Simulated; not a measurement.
# Si(NH2)2Cl2 (Cl₂H₄N₂Si): inputs that go wrong

Aim: try 2 inputs for Si(NH2)2Cl2 (Cl₂H₄N₂Si) as typed, read how each ends, and find what has to change.

Program: an electronic-structure code, Gaussian basis. Level of theory: the settings change from run to run. These are calculated values, not measurements.

## Step 1: The geometry

An earlier PBE-D4/def2-SVP relaxation fixed the geometry.

9 atoms, charge 0, spin multiplicity 1.

Atoms are counted from 1 here; the program's logs count them from 0.

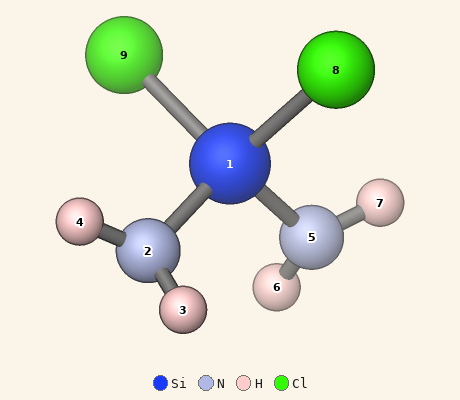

The geometry (silicon blue, nitrogen light blue, hydrogen pink, chlorine green); atoms are numbered from 1 in the order of the file.

## Step 2: Attempt 1

in.yaml

```yaml
crystal:
  periodic: [false, false, false]
  atoms:
    - {symbol: Si, position_ang: [-0.369650, 0.007657, -0.258468]}
    - {symbol: N, position_ang: [-0.339475, -0.230079, 1.440901]}
    - {symbol: H, position_ang: [0.097607, 0.485154, 2.027610]}
    - {symbol: H, position_ang: [-1.152863, -0.648330, 1.897077]}
    - {symbol: N, position_ang: [1.243424, 0.210272, -0.808275]}
    - {symbol: H, position_ang: [1.704945, 0.695516, -1.668831]}
    - {symbol: H, position_ang: [1.404945, 0.645516, -1.718831]}
    - {symbol: Cl, position_ang: [-1.379590, 1.693884, -0.964419]}
    - {symbol: Cl, position_ang: [-1.427441, -1.633868, -0.998658]}
basis:
  gaussian: {orbitals: pcseg-2}
total_charge: 1
magnetization: {spin_polarized: true, initial_magnetization: 1}
hamiltonian: {xc: {name: PBEsol}, dispersion: d3bjatm}
scf: {lower_state_search: full}
output: {forces: true}
```

Command:

```console
$ dft run in.yaml --threads 4 --pin off --events-out ev --progress --plain --max-ram 3916MiB
```

Log, shortened:

```text
Functional definition: PBEsol
  name "PBEsol"
  cite "Perdew et al., Phys. Rev. Lett. 100, 136406 (2008) doi:10.1103/PhysRevLett.100.136406"
  cite "Perdew, Burke & Ernzerhof, Phys. Rev. Lett. 77, 3865 (1996) doi:10.1103/PhysRevLett.77.3865"
  parent pbesol
[...]
1310 factors; their error is unknown
[...]
mean field -35866.15118582 eV, -1318.0567451284 hartree, gradient 1.1e-5 eV, S^2 0.752225; 9 other end points of the search recorded, 0 dependent functions left out
[...]
reference -35866.15122663 eV, -1318.0567466283 hartree; 33, 32 occupied and 185, 186 virtual orbitals, 1310 factors
Total energy: -35866.26008094 eV, -1318.0607469501 hartree
Atom 0 at    -0.369650     0.007657    -0.258468 Å, force    -1.412414     0.021948    -1.439138 eV/Å
Atom 1 at    -0.339475    -0.230079     1.440901 Å, force    -0.046121     0.894859    -0.564739 eV/Å
Atom 2 at     0.097607     0.485154     2.027610 Å, force     0.179645    -0.075346     0.189138 eV/Å
Atom 3 at    -1.152863    -0.648330     1.897077 Å, force     0.070044    -0.367570     0.063417 eV/Å
Atom 4 at     1.243424     0.210272    -0.808275 Å, force     1.140981    -1.934022     3.119410 eV/Å
Atom 5 at     1.704945     0.695516    -1.668831 Å, force   109.399973    18.185140    18.856658 eV/Å
Atom 6 at     1.404945     0.645516    -1.718831 Å, force  -110.320321   -17.004445   -21.057377 eV/Å
Atom 7 at    -1.379590     1.693884    -0.964419 Å, force     0.254570    -0.528408     0.478477 eV/Å
Atom 8 at    -1.427441    -1.633868    -0.998658 Å, force     0.733643     0.807843     0.354155 eV/Å
Dipole moment:     0.490786     0.275124     0.255551 e Å
```

It took 17 s on 4 threads of Arm Neoverse V2, shared host; peak memory 0.69 GiB.

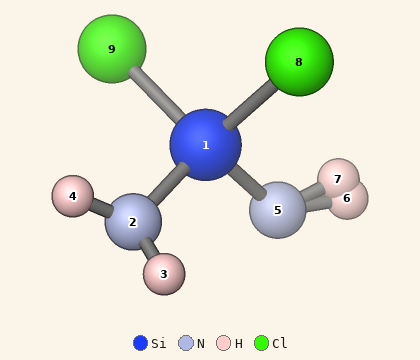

The geometry of this input.

**Diagnosis.** The run converged, but a converged run isn't a right one. One atom was put on top of another. The shortest distance is 0.31 Å (H6–H7), against 1.02 Å in the relaxed molecule. It also asks for charge 1 and multiplicity 2, another species or state than the molecule above. Its energy is no property of the relaxed molecule. To mend it, restore the atom's position, and set charge and spin to those of the species named.

## Step 3: Attempt 2

in.yaml

```yaml
crystal:
  periodic: [false, false, false]
  atoms:
    - {symbol: Si, position_ang: [-0.425914, 0.067301, -0.281879]}
    - {symbol: N, position_ang: [-0.373519, -0.263716, 1.422139]}
    - {symbol: H, position_ang: [0.086078, 0.466393, 2.029769]}
    - {symbol: H, position_ang: [-1.050098, -0.648021, 1.869014]}
    - {symbol: N, position_ang: [1.212159, 0.247234, -0.790671]}
    - {symbol: H, position_ang: [1.941321, -0.542287, -0.595452]}
    - {symbol: H, position_ang: [1.357287, 0.642827, -1.801668]}
    - {symbol: Cl, position_ang: [-1.455596, 1.700845, -0.946522]}
    - {symbol: Cl, position_ang: [-1.426780, -1.613729, -0.953682]}
basis:
  gaussian: {orbitals: ANO-RCC-VTZP, final_grid: {core_spheres: 8, valence_spheres: 7, degree: 23}}
magnetization: {spin_polarized: true, initial_magnetization: 4}
hamiltonian: {xc: {name: PBEsol}}
```

Launched as before.

Log, shortened:

```text
Functional definition: PBEsol
  name "PBEsol"
  cite "Perdew et al., Phys. Rev. Lett. 100, 136406 (2008) doi:10.1103/PhysRevLett.100.136406"
  cite "Perdew, Burke & Ernzerhof, Phys. Rev. Lett. 77, 3865 (1996) doi:10.1103/PhysRevLett.77.3865"
  parent pbesol
[...]
1701 factors; their error is unknown
[...]
mean field -35977.34045484 eV, -1322.1428753980 hartree, gradient 3.2e-6 eV, S^2 6.005265; 10 other end points of the search recorded, 0 dependent functions left out
reference -35977.34050753 eV, -1322.1428773344 hartree; 35, 31 occupied and 183, 187 virtual orbitals, 1701 factors
Total energy: -35977.34050753 eV, -1322.1428773344 hartree
Relativity: scalar
```

It took 26 s on 4 threads of Arm Neoverse V2, shared host; peak memory 1 GiB.

Diagnosis: The run converged, but a converged run isn't a right one. The spin is set far too high for this molecule. Its coordinates are also moved off the relaxed structure (shortest distance 0.90 Å, against 1.02 Å), and have to be restored too. It asks for 4 unpaired electrons; the ground state has 0. Its energy belongs to an excited spin state, not the ground state. Fix: set initial_magnetization back to that of the ground state.

## Step 4: Summary

```
attempt                level      ended                                           cause  time
      1       PBEsol/pcseg-2  converged              one atom was put on top of another  17 s
      2  PBEsol/ANO-RCC-VTZP  converged  the spin is set far too high for this molecule  26 s
```

In words: 2 converged. The dangerous case is the input that converges on a wrong geometry, charge, spin, basis or grid: often only a look at the input shows it.
